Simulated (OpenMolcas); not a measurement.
# Ir⁺: CASSCF and CASPT2 terms and fine-structure levels, part 3 of 4

Which level of Ir⁺ lies lowest, and where do the others fall? The reference wave functions come first, then spin-orbit coupling, then second-order correlation under several settings.

OpenMolcas 26.06; ANO-R3, X2C, active space 8 electrons in 6 orbitals (5d 6s), orbitals: ground spin, each parity.

**11. CASPT2: IPEA 0.15, imaginary shift 0.3 (closed shells correlated: 5s 5p)**

Input file a.inp:

```
>>> COPY JOB001 $Project.JobIph
&CASPT2
Multistate=10 1 2 3 4 5 6 7 8 9 10
NoMult
Frozen=14 16
IPEA=0.15
Imaginary=0.3
MaxIter=60
WThr=0.0 0.3 0.05
PrWF=0.5
NoMix
>>> COPY JOB002 $Project.JobIph
&CASPT2
Multistate=26 1 2 3 4 5 6 7 8 9 10 11 12 13 14 15 16 17 18 19 20 21 22
23 24 25 26
NoMult
Frozen=14 16
IPEA=0.15
Imaginary=0.3
MaxIter=60
WThr=0.0 0.3 0.05
PrWF=0.5
NoMix
>>> COPY JOB003 $Project.JobIph
&CASPT2
Multistate=14 1 2 3 4 5 6 7 8 9 10 11 12 13 14
NoMult
Frozen=14 16
IPEA=0.15
Imaginary=0.3
MaxIter=60
WThr=0.0 0.3 0.05
PrWF=0.5
NoMix
```

Log:

```text
Orbital specifications:
      -----------------------

      Symmetry species                           1   2
                                                ag  au
      Frozen orbitals                           14  16
      Inactive orbitals                          1   3
      Active orbitals                            6   0
      Secondary orbitals                        36  52
      Deleted orbitals                           0   0
      Number of basis functions                 57  71
Type of calculation                        SS-CASPT2
      Fock operator                              state-specific
      IPEA shift                                 0.15
      Real shift                                 0.00
      Imaginary shift                            0.30
      The input orbitals will be transformed to quasi-canonical
Reference energy:      -17823.8978177205
      E2 (Non-variational):      -0.5173072088
      Shift correction:          -0.0026772639
      E2 (Variational):          -0.5199844728
      Total energy:          -17824.4178021933
      Residual norm:              0.0000001734
      Reference weight:           0.90984
      Contributions to the CASPT2 correlation energy
      Active & Virtual Only:         -0.1980635957
      One Inactive Excited:          -0.2191133530
      Two Inactive Excited:          -0.1001302602
Reference energy:      -17823.8978177205
      E2 (Non-variational):      -0.5170669468
      Shift correction:          -0.0026655836
      E2 (Variational):          -0.5197325304
      Total energy:          -17824.4175502508
      Residual norm:              0.0000001781
      Reference weight:           0.90998
      Contributions to the CASPT2 correlation energy
      Active & Virtual Only:         -0.1978905447
      One Inactive Excited:          -0.2190624032
      Two Inactive Excited:          -0.1001139990
::    CASPT2 Root  1     Total energy: -17824.41780219
::    CASPT2 Root  2     Total energy: -17824.41755025
::    CASPT2 Root  3     Total energy: -17824.41883531
::    CASPT2 Root  4     Total energy: -17824.42076569
::    CASPT2 Root  5     Total energy: -17824.41801436
::    CASPT2 Root  6     Total energy: -17824.41788023
::    CASPT2 Root  7     Total energy: -17824.41757707
::    CASPT2 Root  8     Total energy: -17824.37847783
::    CASPT2 Root  9     Total energy: -17824.37847780
::    CASPT2 Root 10     Total energy: -17824.37847787
Orbital specifications:
      -----------------------

      Symmetry species                           1   2
                                                ag  au
      Frozen orbitals                           14  16
      Inactive orbitals                          1   3
      Active orbitals                            6   0
      Secondary orbitals                        36  52
      Deleted orbitals                           0   0
      Number of basis functions                 57  71
Type of calculation                        SS-CASPT2
      Fock operator                              state-specific
      IPEA shift                                 0.15
      Real shift                                 0.00
      Imaginary shift                            0.30
      The input orbitals will be transformed to quasi-canonical
Reference energy:      -17823.8599267791
      E2 (Non-variational):      -0.5428297522
      Shift correction:          -0.0037762585
      E2 (Variational):          -0.5466060107
      Total energy:          -17824.4065327898
      Residual norm:              0.0000008234
      Reference weight:           0.90366
      Contributions to the CASPT2 correlation energy
      Active & Virtual Only:         -0.2299235190
      One Inactive Excited:          -0.2185526509
      Two Inactive Excited:          -0.0943535823
Reference energy:      -17823.8599267791
      E2 (Non-variational):      -0.5433229263
      Shift correction:          -0.0038114173
      E2 (Variational):          -0.5471343437
      Total energy:          -17824.4070611227
      Residual norm:              0.0000008248
      Reference weight:           0.90338
      Contributions to the CASPT2 correlation energy
      Active & Virtual Only:         -0.2302388625
      One Inactive Excited:          -0.2187014601
      Two Inactive Excited:          -0.0943826037
::    CASPT2 Root  1     Total energy: -17824.40653279
::    CASPT2 Root  2     Total energy: -17824.40706112
::    CASPT2 Root  3     Total energy: -17824.40709437
::    CASPT2 Root  4     Total energy: -17824.40787297
::    CASPT2 Root  5     Total energy: -17824.40762483
::    CASPT2 Root  6     Total energy: -17824.40641077
::    CASPT2 Root  7     Total energy: -17824.40636505
::    CASPT2 Root  8     Total energy: -17824.40197312
::    CASPT2 Root  9     Total energy: -17824.40197236
::    CASPT2 Root 10     Total energy: -17824.40197231
::    CASPT2 Root 11     Total energy: -17824.37279239
::    CASPT2 Root 12     Total energy: -17824.37011450
::    CASPT2 Root 13     Total energy: -17824.37188317
::    CASPT2 Root 14     Total energy: -17824.37221809
::    CASPT2 Root 15     Total energy: -17824.37182951
::    CASPT2 Root 16     Total energy: -17824.37106152
::    CASPT2 Root 17     Total energy: -17824.36987233
::    CASPT2 Root 18     Total energy: -17824.35908187
::    CASPT2 Root 19     Total energy: -17824.35904806
::    CASPT2 Root 20     Total energy: -17824.35911426
::    CASPT2 Root 21     Total energy: -17824.35896519
::    CASPT2 Root 22     Total energy: -17824.35900375
::    CASPT2 Root 23     Total energy: -17824.35901483
::    CASPT2 Root 24     Total energy: -17824.35902470
::    CASPT2 Root 25     Total energy: -17824.35896000
::    CASPT2 Root 26     Total energy: -17824.35898722
Orbital specifications:
      -----------------------

      Symmetry species                           1   2
                                                ag  au
      Frozen orbitals                           14  16
      Inactive orbitals                          1   3
      Active orbitals                            6   0
      Secondary orbitals                        36  52
      Deleted orbitals                           0   0
      Number of basis functions                 57  71
Type of calculation                        SS-CASPT2
      Fock operator                              state-specific
      IPEA shift                                 0.15
      Real shift                                 0.00
      Imaginary shift                            0.30
      The input orbitals will be transformed to quasi-canonical
Reference energy:      -17823.8353062586
      E2 (Non-variational):      -0.5475515594
      Shift correction:          -0.0038701364
      E2 (Variational):          -0.5514216958
      Total energy:          -17824.3867279544
      Residual norm:              0.0000002171
      Reference weight:           0.90029
      Contributions to the CASPT2 correlation energy
      Active & Virtual Only:         -0.2318516605
      One Inactive Excited:          -0.2154532197
      Two Inactive Excited:          -0.1002466792
Reference energy:      -17823.8353062586
      E2 (Non-variational):      -0.5475402160
      Shift correction:          -0.0038701435
      E2 (Variational):          -0.5514103595
      Total energy:          -17824.3867166180
      Residual norm:              0.0000002168
      Reference weight:           0.90029
      Contributions to the CASPT2 correlation energy
      Active & Virtual Only:         -0.2318478112
      One Inactive Excited:          -0.2154502119
      Two Inactive Excited:          -0.1002421930
::    CASPT2 Root  1     Total energy: -17824.38672795
::    CASPT2 Root  2     Total energy: -17824.38671662
::    CASPT2 Root  3     Total energy: -17824.38673559
::    CASPT2 Root  4     Total energy: -17824.38671428
::    CASPT2 Root  5     Total energy: -17824.38671675
::    CASPT2 Root  6     Total energy: -17824.36908756
::    CASPT2 Root  7     Total energy: -17824.36907939
::    CASPT2 Root  8     Total energy: -17824.36955350
::    CASPT2 Root  9     Total energy: -17824.36857977
::    CASPT2 Root 10     Total energy: -17824.36901305
::    CASPT2 Root 11     Total energy: -17824.36842293
::    CASPT2 Root 12     Total energy: -17824.36951389
::    CASPT2 Root 13     Total energy: -17824.36905955
::    CASPT2 Root 14     Total energy: -17824.36840273
```

This run took 44 s in all on 1 thread of Intel Xeon Platinum 8488C (Sapphire Rapids), shared host.

SS-CASPT2: lowest energy less the reference's lowest, -0.5205 hartree; reference weights 0.897 to 0.910.

The roots that group into whole terms:

```
configuration  term  E (cm⁻¹)  spread (cm-1)
       5d⁷ 6s    ⁵F       0.0            706
          5d⁸    ³F      2490            331
       5d⁷ 6s    ³P      3590              0
          5d⁸    ¹D      6940              5
       5d⁷ 6s    ⁵P      8750              0
       5d⁷ 6s    ³F     10300            641
       5d⁷ 6s    ¹G     10840            253
       5d⁷ 6s    ³G     13020             34
```

Fine-structure levels, from the RASSI matrix with the averaged CASPT2 term energies on its diagonal:

```csv
Configuration,Term,J,E (cm⁻¹),g,Leading %,Second
5d⁷ 6s,⁵F,5,0.0,1.382,90,10 ³G
5d⁷ 6s,³P,2,4170,1.379,63,24 ¹D
5d⁸,³F,4,4330,1.241,82,7 ⁵F
5d⁷ 6s,⁵F,4,4920,1.312,72,14 ³F
5d⁷ 6s,⁵F,3,9770,1.226,91,6 ³F
5d⁷ 6s,³P,1,11590,1.691,81,19 ⁵P
5d⁸,³F,3,11950,1.081,98,
5d⁷ 6s,³F,4,12150,1.222,62,17 ⁵F
5d⁸,¹D,2,12220,1.060,30,24 ³F
5d⁷ 6s,⁵F,2,13550,1.011,83,7 ¹D
5d⁷ 6s,⁵P,3,14560,1.668,100,
5d⁷ 6s,⁵F,1,15440,-0.002,100,
5d⁷ 6s,³P,0,15500,,100,
```

The strongest lines between these levels (SS-CASPT2 energies, vacuum wavelengths; moments from the reference wave functions; branching within the model space):

```
     upper       lower  type  λ (nm)   A (s-1)  branching %
5d⁷ 6s ⁵P₃  5d⁷ 6s ⁵F₅    E2   686.8  2.08e-01          9.9
5d⁷ 6s ³F₄  5d⁷ 6s ⁵F₅    M1   822.9  8.84e+00         91.3
5d⁷ 6s ⁵F₁  5d⁷ 6s ³P₂    M1   887.6  7.30e-02          5.9
5d⁷ 6s ⁵P₃  5d⁷ 6s ³P₂    M1   962.6  1.85e+00         88.2
5d⁷ 6s ⁵F₂  5d⁷ 6s ³P₂    M1    1066  1.40e+00         26.4
   5d⁸ ¹D₂  5d⁷ 6s ³P₂    M1    1242  5.83e+00         95.3
5d⁷ 6s ³F₄     5d⁸ ³F₄    M1    1278  3.52e-01          3.6
   5d⁸ ³F₃  5d⁷ 6s ³P₂    M1    1286  2.84e-01          2.5
   5d⁸ ³F₃     5d⁸ ³F₄    M1    1313  1.07e+01         94.1
5d⁷ 6s ³P₁  5d⁷ 6s ³P₂    M1    1348  7.31e+00        100.0
5d⁷ 6s ³F₄  5d⁷ 6s ⁵F₄    M1    1382  4.27e-01          4.4
   5d⁸ ³F₃  5d⁷ 6s ⁵F₄    M1    1423  3.85e-01          3.4
5d⁷ 6s ⁵F₃     5d⁸ ³F₄    M1    1839  6.96e-01          9.4
5d⁷ 6s ⁵F₄  5d⁷ 6s ⁵F₅    M1    2034  3.53e+00        100.0
5d⁷ 6s ⁵F₃  5d⁷ 6s ⁵F₄    M1    2062  6.71e+00         90.3
   5d⁸ ³F₄  5d⁷ 6s ⁵F₅    M1    2310  2.89e-01        100.0
5d⁷ 6s ³P₀  5d⁷ 6s ³P₁    M1    2559  2.62e+00         99.7
5d⁷ 6s ⁵F₂  5d⁷ 6s ⁵F₃    M1    2641  3.87e+00         73.0
5d⁷ 6s ⁵F₁     5d⁸ ¹D₂    M1    3112  5.52e-01         44.9
   5d⁸ ¹D₂  5d⁷ 6s ⁵F₃    M1    4069  2.82e-01          4.6
5d⁷ 6s ⁵F₁  5d⁷ 6s ⁵F₂    M1    5309  6.02e-01         49.1
```

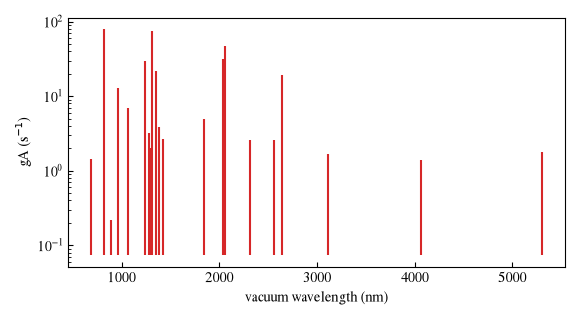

The lines as sticks of height gA, A times the degeneracy of the upper level: electric dipole blue, forbidden lines red.

**12. CASPT2: IPEA 0.5, sigma2 regulariser 0.2 (closed shells correlated: 5s 5p)**

Changes to a.inp since step 11:

```diff
@@ -5,4 +5,4 @@
 Frozen=14 16
-IPEA=0.15
-Imaginary=0.3
+IPEA=0.5
+Sig2=0.2
 MaxIter=60
@@ -17,4 +17,4 @@
 Frozen=14 16
-IPEA=0.15
-Imaginary=0.3
+IPEA=0.5
+Sig2=0.2
 MaxIter=60
@@ -28,4 +28,4 @@
 Frozen=14 16
-IPEA=0.15
-Imaginary=0.3
+IPEA=0.5
+Sig2=0.2
 MaxIter=60
```

Log:

```text
Orbital specifications:
      -----------------------

      Symmetry species                           1   2
                                                ag  au
      Frozen orbitals                           14  16
      Inactive orbitals                          1   3
      Active orbitals                            6   0
      Secondary orbitals                        36  52
      Deleted orbitals                           0   0
      Number of basis functions                 57  71
Type of calculation                        SS-CASPT2
      Fock operator                              state-specific
      IPEA shift                                 0.50
      Real shift                                 0.00
      Imaginary shift                            0.00
      Sigma^2 regularizer                        0.20
      The input orbitals will be transformed to quasi-canonical
Reference energy:      -17823.8978177205
      E2 (Non-variational):      -0.5031554989
      Shift correction:           0.0000000094
      E2 (Variational):          -0.5031554895
      Total energy:          -17824.4009732100
      Residual norm:              0.0000001509
      Reference weight:           0.91650
      Contributions to the CASPT2 correlation energy
      Active & Virtual Only:         -0.1902488223
      One Inactive Excited:          -0.2132519160
      Two Inactive Excited:          -0.0996547607
Reference energy:      -17823.8978177205
      E2 (Non-variational):      -0.5031243629
      Shift correction:           0.0000000098
      E2 (Variational):          -0.5031243532
      Total energy:          -17824.4009420737
      Residual norm:              0.0000001527
      Reference weight:           0.91657
      Contributions to the CASPT2 correlation energy
      Active & Virtual Only:         -0.1901759601
      One Inactive Excited:          -0.2133087598
      Two Inactive Excited:          -0.0996396430
::    CASPT2 Root  1     Total energy: -17824.40097321
::    CASPT2 Root  2     Total energy: -17824.40094207
::    CASPT2 Root  3     Total energy: -17824.40079408
::    CASPT2 Root  4     Total energy: -17824.40061250
::    CASPT2 Root  5     Total energy: -17824.40084409
::    CASPT2 Root  6     Total energy: -17824.40080401
::    CASPT2 Root  7     Total energy: -17824.40085869
::    CASPT2 Root  8     Total energy: -17824.35788443
::    CASPT2 Root  9     Total energy: -17824.35788437
::    CASPT2 Root 10     Total energy: -17824.35788453
Orbital specifications:
      -----------------------

      Symmetry species                           1   2
                                                ag  au
      Frozen orbitals                           14  16
      Inactive orbitals                          1   3
      Active orbitals                            6   0
      Secondary orbitals                        36  52
      Deleted orbitals                           0   0
      Number of basis functions                 57  71
Type of calculation                        SS-CASPT2
      Fock operator                              state-specific
      IPEA shift                                 0.50
      Real shift                                 0.00
      Imaginary shift                            0.00
      Sigma^2 regularizer                        0.20
      The input orbitals will be transformed to quasi-canonical
Reference energy:      -17823.8599267791
      E2 (Non-variational):      -0.5338382223
      Shift correction:          -0.0000000073
      E2 (Variational):          -0.5338382296
      Total energy:          -17824.3937650087
      Residual norm:              0.0000007764
      Reference weight:           0.90622
      Contributions to the CASPT2 correlation energy
      Active & Virtual Only:         -0.2255020606
      One Inactive Excited:          -0.2143009401
      Two Inactive Excited:          -0.0940352216
Reference energy:      -17823.8599267791
      E2 (Non-variational):      -0.5337303600
      Shift correction:          -0.0000000076
      E2 (Variational):          -0.5337303676
      Total energy:          -17824.3936571467
      Residual norm:              0.0000007797
      Reference weight:           0.90618
      Contributions to the CASPT2 correlation energy
      Active & Virtual Only:         -0.2254618924
      One Inactive Excited:          -0.2142259073
      Two Inactive Excited:          -0.0940425603
::    CASPT2 Root  1     Total energy: -17824.39376501
::    CASPT2 Root  2     Total energy: -17824.39365715
::    CASPT2 Root  3     Total energy: -17824.39367846
::    CASPT2 Root  4     Total energy: -17824.39357731
::    CASPT2 Root  5     Total energy: -17824.39354753
::    CASPT2 Root  6     Total energy: -17824.39377851
::    CASPT2 Root  7     Total energy: -17824.39386239
::    CASPT2 Root  8     Total energy: -17824.38027643
::    CASPT2 Root  9     Total energy: -17824.38027438
::    CASPT2 Root 10     Total energy: -17824.38027425
::    CASPT2 Root 11     Total energy: -17824.35007225
::    CASPT2 Root 12     Total energy: -17824.35041286
::    CASPT2 Root 13     Total energy: -17824.35017508
::    CASPT2 Root 14     Total energy: -17824.34996626
::    CASPT2 Root 15     Total energy: -17824.35013713
::    CASPT2 Root 16     Total energy: -17824.35040016
::    CASPT2 Root 17     Total energy: -17824.35029389
::    CASPT2 Root 18     Total energy: -17824.33559162
::    CASPT2 Root 19     Total energy: -17824.33555277
::    CASPT2 Root 20     Total energy: -17824.33562926
::    CASPT2 Root 21     Total energy: -17824.33536307
::    CASPT2 Root 22     Total energy: -17824.33544251
::    CASPT2 Root 23     Total energy: -17824.33539272
::    CASPT2 Root 24     Total energy: -17824.33545320
::    CASPT2 Root 25     Total energy: -17824.33531173
::    CASPT2 Root 26     Total energy: -17824.33536593
Orbital specifications:
      -----------------------

      Symmetry species                           1   2
                                                ag  au
      Frozen orbitals                           14  16
      Inactive orbitals                          1   3
      Active orbitals                            6   0
      Secondary orbitals                        36  52
      Deleted orbitals                           0   0
      Number of basis functions                 57  71
Type of calculation                        SS-CASPT2
      Fock operator                              state-specific
      IPEA shift                                 0.50
      Real shift                                 0.00
      Imaginary shift                            0.00
      Sigma^2 regularizer                        0.20
      The input orbitals will be transformed to quasi-canonical
Reference energy:      -17823.8353062586
      E2 (Non-variational):      -0.5336490695
      Shift correction:          -0.0000000055
      E2 (Variational):          -0.5336490750
      Total energy:          -17824.3689553336
      Residual norm:              0.0000002202
      Reference weight:           0.90612
      Contributions to the CASPT2 correlation energy
      Active & Virtual Only:         -0.2231960105
      One Inactive Excited:          -0.2107596351
      Two Inactive Excited:          -0.0996934239
Reference energy:      -17823.8353062586
      E2 (Non-variational):      -0.5336282667
      Shift correction:          -0.0000000056
      E2 (Variational):          -0.5336282723
      Total energy:          -17824.3689345309
      Residual norm:              0.0000002195
      Reference weight:           0.90613
      Contributions to the CASPT2 correlation energy
      Active & Virtual Only:         -0.2231887105
      One Inactive Excited:          -0.2107522003
      Two Inactive Excited:          -0.0996873560
::    CASPT2 Root  1     Total energy: -17824.36895533
::    CASPT2 Root  2     Total energy: -17824.36893453
::    CASPT2 Root  3     Total energy: -17824.36896549
::    CASPT2 Root  4     Total energy: -17824.36895908
::    CASPT2 Root  5     Total energy: -17824.36900793
::    CASPT2 Root  6     Total energy: -17824.34633707
::    CASPT2 Root  7     Total energy: -17824.34682700
::    CASPT2 Root  8     Total energy: -17824.34700983
::    CASPT2 Root  9     Total energy: -17824.34864716
::    CASPT2 Root 10     Total energy: -17824.34756613
::    CASPT2 Root 11     Total energy: -17824.34933295
::    CASPT2 Root 12     Total energy: -17824.34642374
::    CASPT2 Root 13     Total energy: -17824.34714889
::    CASPT2 Root 14     Total energy: -17824.34891788
```

Time for this run: 48 s (1 thread of Intel Xeon Platinum 8488C (Sapphire Rapids), shared host).

SS-CASPT2: lowest energy less the reference's lowest, -0.5030 hartree; reference weights 0.905 to 0.917.

The roots that group into whole terms:

```
configuration  term  E (cm⁻¹)  spread (cm-1)
       5d⁷ 6s    ⁵F       0.0             79
          5d⁸    ³F      1566             69
       5d⁷ 6s    ³P      4510              0
          5d⁸    ¹D      6990             16
       5d⁷ 6s    ⁵P      9430              0
       5d⁷ 6s    ³F     11110             98
       5d⁷ 6s    ¹G     11690            658
       5d⁷ 6s    ³G     14350             70
```

Levels with spin-orbit coupling, from the RASSI matrix with the averaged CASPT2 term energies on its diagonal:

```
Configuration  Term  J  E (cm⁻¹)       g  Leading %
       5d⁷ 6s    ⁵F  5       0.0   1.384         91
          5d⁸    ³F  4      3420   1.243         96
       5d⁷ 6s    ³P  2      4660   1.349         59
       5d⁷ 6s    ⁵F  4      4920   1.319         83
       5d⁷ 6s    ⁵F  3      9690   1.226         89
          5d⁸    ³F  3     10940   1.086         95
          5d⁸    ³F  2     12110   1.058         30
       5d⁷ 6s    ³P  1     12340   1.699         80
       5d⁷ 6s    ³F  4     12690   1.217         64
       5d⁷ 6s    ⁵F  2     13410   1.004         85
       5d⁷ 6s    ⁵P  3     15110   1.668        100
       5d⁷ 6s    ⁵F  1     15320  -0.002        100
       5d⁷ 6s    ³P  0     16290                100
```

(Part 3 of 4 ends here.)
